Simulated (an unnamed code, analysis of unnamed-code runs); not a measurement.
# Cs2HgF4 (I4/mmm), nudged elastic band: V_Cs hop (4.1 Å) (q = 0), part 4 of 4

Aim: the barrier of one jump in Cs2HgF4 (I4/mmm) at charge 0: V_Cs hop (4.1 Å). The model is a cell of 28 host atoms with 1 Cs taken out; Cs is the atom that moves.

unnamed code; plane-wave PAW DFT, PBEsol; nudged elastic band between two relaxed defect structures.

So far, barrier forward (eV): step 4 (nudged elastic band, charge 0) 0.852.

### 5. Single point at the top of the path, PBEsol

A single point at the top of the band gives the levels near the gap and the populations there.

This step: plane-wave PAW DFT, PBEsol; single point of a defect supercell on a structure of the PBEsol path.

The input, q0_M1.top.probe/input.yaml:

```yaml
crystal:
  lattice:
    - [0.0, -9.3073282, 0.0]
    - [9.3073282, 0.0, 0.0]
    - [-2.32683205, 2.32683205, 7.13660657]
  atoms:
    - { symbol: Cs, position: [0.17432994, 0.17385457, 0.71469634] }
    - { symbol: Cs, position: [0.32573754, 0.32493763, 0.29167688] }
    - { symbol: Hg, position: [0.00893985, 0.00847387, 0.02710841] }
[... 6 atom lines left out ...]
    - { symbol: Hg, position: [0.0035643, 0.49580092, 0.00300657] }
[... 1 atom line left out ...]
    - { symbol: F, position: [0.4277146, 0.93797215, 0.70471587] }
    - { symbol: F, position: [0.05144769, 0.75448697, 0.03096313] }
[... 3 atom lines left out ...]
    - { symbol: Hg, position: [0.49622179, 0.00328784, 0.00323112] }
[... 3 atom lines left out ...]
    - { symbol: F, position: [0.75492375, 0.05074592, 0.03102315] }
    - { symbol: Cs, position: [0.75006947, 0.74926221, 0.00297644] }
    - { symbol: Hg, position: [0.49091704, 0.49054951, -0.02088657] }
    - { symbol: F, position: [0.57696119, 0.57656249, 0.27110653] }
    - { symbol: F, position: [0.92328529, 0.92271578, 0.7348287] }
    - { symbol: F, position: [0.44854841, 0.74478294, -0.02497924] }
    - { symbol: F, position: [0.74512563, 0.44815326, -0.02486089] }
basis:
  ecutwfc: 420
  xc_grid: 2
hamiltonian:
  xc: pbesol
kpoints:
  mp_grid: { grid: [1, 1, 1], shift: [0.25, 0.25, 0.25] }
magnetization:
  spin_polarized: true
  initial_magnetization: 1
  spin_locking: { lock_magnetization: hard }
scf:
  occupations: { method: fixed }
  max_iter: 100
output:
  forces: true
  eigenvalues: true
  eigenstates: { localisation: true }
  populations: true
  write_density: true
  write_potential: true
  volumetric_format: npy
  elf: true
checkpoint:
  write: "../q0_M1.top.probe.run"
  compress: false
  write_wavefunctions: false
  write_every: 100000
```

Run with:

```bash
dft run input.yaml --threads 4 --pin off --max-ram 7536MiB --backend cpu --events-out ev --progress --plain --runs-dir out
```

Numbers of over 12 decimals in the logs are rounded to 6 here.

The log of the run:

```text
[...]
Crystal: 27 atoms, lattice volume = 618.218 Å³
Basis set: ecut = 420 eV, 12065 PW (Γ), exchange–correlation on 128×128×108 points (8 copies of the dense FFT grid, shifted against one another)
Bands: 155, of which v1, the nominal top of the filled ones, is band 128 counted from 1 (127 counted from 0)
Symmetry: 1 space group operations
[...]
k-points: 1
[...]
Starting moments: Σ|m| = 1 μB on 27 of 27 sites
[...]
SCF iter   1: F=—  HF=-106634.500427 eV  |F-HF|=—  |Δ(HF+E_count)|=         —  Δρ=9.09e-2 (↑8.76e-2 ↓9.09e-2)  dr2=1.72e2  dr2_m=9.62e-2  M=1.000 μB ∫|m|=1.057 μB  β_m=0.30  ethr=3.10e-3  ⟨swp⟩=4.0  Hψ=1058  notcnv=0  defer=48
[...]
atom  22  Cs     0.01015159     0.00642310     0.00030556
  atom  23  Hg    -0.00144937     0.00685211    -0.00704301
  [... 1 atom left out ...]
  atom  25  F     -0.00193671     0.00365913     0.00597552
  atom  26  F     -0.00133235    -0.00355885     0.00116971
  atom  27  F     -0.00349245    -0.00189471    -0.00094531
  max |Σ_I F_I| component: 2.94e-5 eV/Å
--- Band table (eV) ---
[...]
--- Löwdin populations: 27 sites ---
  site symbol       q [e]    m [muB]
     0     Cs      8.1422     0.0012
     1     Cs      8.1422     0.0012
     2     Hg     18.5078     0.0842
  [... 6 atoms left out ...]
     9     Hg     18.5232     0.0694
  [... 2 atoms left out ...]
    12      F      7.6934     0.0353
  [... 3 atoms left out ...]
    16     Hg     18.5232     0.0693
  [... 3 atoms left out ...]
    20      F      7.6935     0.0353
    21     Cs      8.1334    -0.0014
    22     Hg     18.5084     0.0837
  [... 1 atom left out ...]
    24      F      7.6285     0.0647
    25      F      7.6934     0.0353
    26      F      7.6935     0.0353
  spilling = 0.005020 (of n_electrons = 255.000000)
[key lines of the parts left out:]
SCF converged after 23 iterations
Magnetization: 1.0000 μB (128.0000 up, 127.0000 down)
Free energy (F): -106591.088048 eV
Fermi energy:    3.562078 (↑ 3.494109, ↓ 3.562078) eV
```

The job ended after 14 s (4 threads of Intel Xeon Platinum 8488C (Sapphire Rapids), shared host; peak memory 1.3 GiB).

Numbers from this step:

* free energy: -106591.0880 eV
* total moment: 1 μB
* integral of the absolute spin density: 1.112 μB
* spin contamination: 8.52e-4

From eigenstates.tsv, first k-point; energies on the run's zero. The participation number counts the atoms that a state is spread over, of 27; bands count from 0.

```csv
spin,band,energy (eV),occupation,participation,largest share on,share
down,121,2.203,1.00,10.0,F27,0.16
down,122,2.206,1.00,17.9,F25,0.11
down,123,2.565,1.00,17.8,Hg23,0.09
down,124,3.234,1.00,11.8,F6,0.10
down,125,3.511,1.00,12.3,Hg17,0.14
down,126,3.562,1.00,14.0,Hg3,0.13
down,127,3.648,0.00,17.3,Hg3,0.10
down,128,6.787,0.00,16.3,Hg10,0.11
down,129,7.516,0.00,9.7,Hg10,0.20
down,130,7.551,0.00,9.9,Hg23,0.19
down,131,7.974,0.00,17.0,Hg3,0.10
up,122,2.164,1.00,19.0,F25,0.10
up,123,2.452,1.00,18.1,Hg23,0.09
up,124,3.141,1.00,11.8,F6,0.10
up,125,3.381,1.00,12.4,Hg17,0.14
up,126,3.412,1.00,14.3,Hg3,0.13
up,127,3.494,1.00,17.4,Hg23,0.10
up,128,6.715,0.00,16.1,Hg10,0.11
up,129,7.458,0.00,9.6,Hg10,0.20
up,130,7.481,0.00,9.8,Hg23,0.19
up,131,7.910,0.00,16.8,Hg3,0.11
up,132,9.443,0.00,15.3,F24,0.12
```

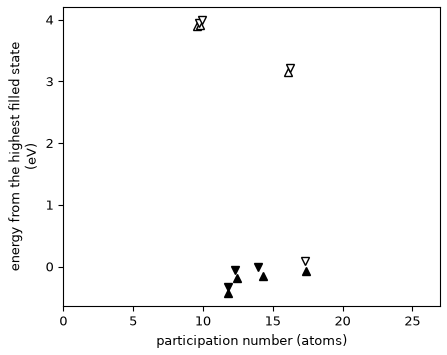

States next to the filling edge at the first k-point: energy against spread. Filled marks are occupied, open marks empty; triangles up and down are the spins.

Under PBEsol at one point at (¼, ¼, ¼), the highest filled state is spin down, spread over 14 of 27 atoms, and the lowest empty one, 0.09 eV above it, is spin down, spread over 17 of 27 atoms.

Valence electrons by atom (Löwdin), nearest atoms first, with the excess over far atoms of the same element, which can also hold differences between inequivalent host sites (the log counts sites from 0):

```csv
atom,distance from the centre (Å),electrons,excess
Cs22,0.04,8.133,-0.001
F21,2.74,7.693,0.020
F13,2.74,7.693,0.020
F26,2.75,7.693,0.020
F27,2.76,7.694,0.020
Hg3,3.32,18.508,-
Hg17,3.34,18.523,-
Hg10,3.34,18.523,-
```

The largest moments in the atoms' spheres: Hg3 0.09, Hg23 0.09, Hg10 0.08, Hg17 0.08, F25 0.06, F24 0.06 μB.

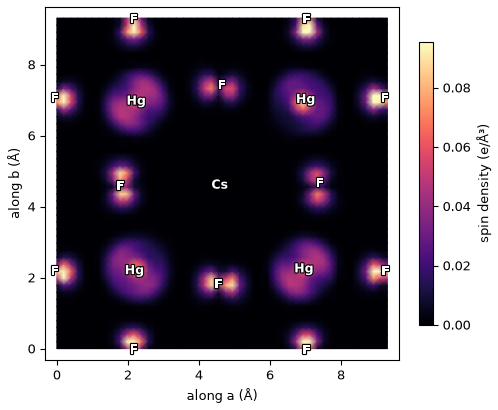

Spin density in the ab plane at fractional z = 0.998, through the centre, with atoms of Hg and F and Cs within 0.45 Å of it.

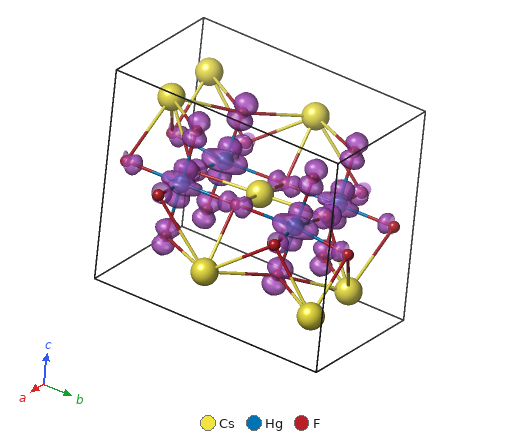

Surface of spin density = 0.017 e/Å³, which holds about 70 % of the integral of its size.

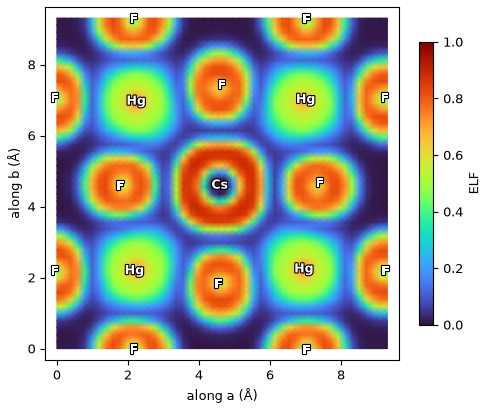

ELF in the ab plane at fractional z = 0.998, through the centre, with atoms of Hg and F and Cs within 0.45 Å of it. It is the smooth field of the valence electrons, not physical close to the nuclei.

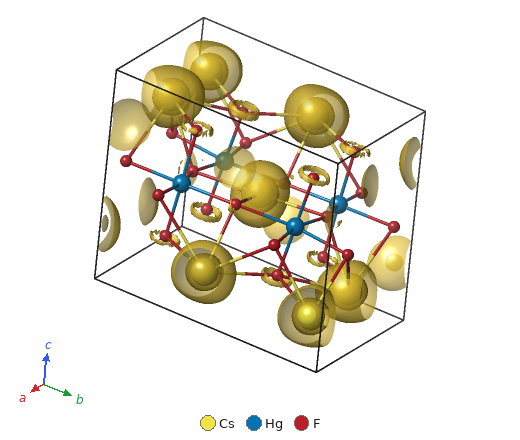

Surface of ELF = 0.83.

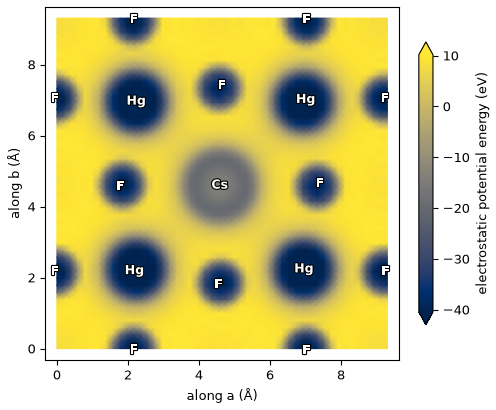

Electrostatic potential energy in the ab plane at fractional z = 0.998, through the centre, with atoms of Hg and F and Cs within 0.45 Å of it. With pseudopotentials it is smooth inside the atoms' cores, unlike the true potential.

### 6. Results

| Quantity | Value |
| --- | --- |
| barrier forward | 0.85 eV |
| barrier backward | 0.85 eV |
| end less start | 0.00 eV |
| hop length | 3.74 Å |
| band iterations, as the log counts them | 11 |

What this shows: The top of the band lies 0.85 eV above the start and 0.85 eV above the end, which are alike in energy and neighbours. In the end relaxations the farther half of the atoms moved by 0.11 Å r.m.s. or more, so the host itself may distort at this sampling, and part of the barrier may belong to that. At the top Cs22 stands 2.75 Å from its nearest F, 0.37 Å closer than at the start. The order of the top as a saddle was not checked for all atoms, so a bent path could be lower. Limits: one k-point off the zone centre stands for the whole zone; periodic copies of the defect are only 7.9 Å apart; PBEsol makes the gap too small and tends to spread out bound carriers; spin–orbit coupling, which can matter with heavy atoms, is left out.

[Logs are printed without paths, hosts, clocks, repeated set-up lines and the standing remarks that a program may print on its own settings, such as how far it seeks lower states.]

[Hosts, paths, dates, database ids (printed as entryN), source tags and the programs' standing remarks are cut or masked in the printed files.]
